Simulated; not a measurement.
# KLuS₂: Seebeck coefficient, conductivity and power factor with electrons

KLuS₂ (space group R3̄m, No. 166), a = 3.949 Å and c = 21.871 Å, at 300 K. The bands were computed in the unnamed code with LDA on 18 × 18 × 18 k-points. The curves assume rigid bands and one relaxation time τ for all carriers. The run uses the measured cell.

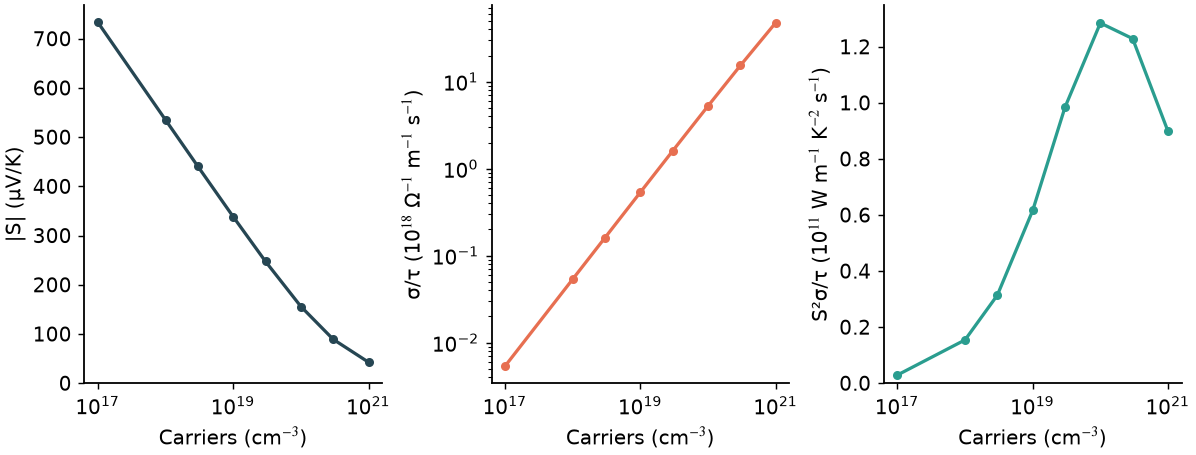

More electrons conduct better but lower |S|; S²σ weighs the two. Of the dopings shown, 10²⁰ cm⁻³ gives the largest S²σ/τ, 1.28 × 10¹¹ W m⁻¹ K⁻² s⁻¹, with |S| = 156 µV/K. To turn this into a power factor one needs τ, which these bands don't give: with τ = 10 fs it would be 13 µW cm⁻¹ K⁻². Dopants may not dissolve in such amounts.

Measured cost of this study's runs, whether or not they are used above (unnamed code, LDA, KLuS2, 4 atoms, k-mesh 9×9×9, cutoff 420 eV), all on 2 threads of Intel Xeon Platinum 8488C (Sapphire Rapids), shared host:

| run | dense mesh | wall time |
| --- | --- | --- |
| SCF | – | 5.7 s |
| SCF, dense-mesh levels and bands, from a saved state | 18×18×18 | 24 s |
| SCF and states at listed k-points, from a saved state | – | 7.6 s |
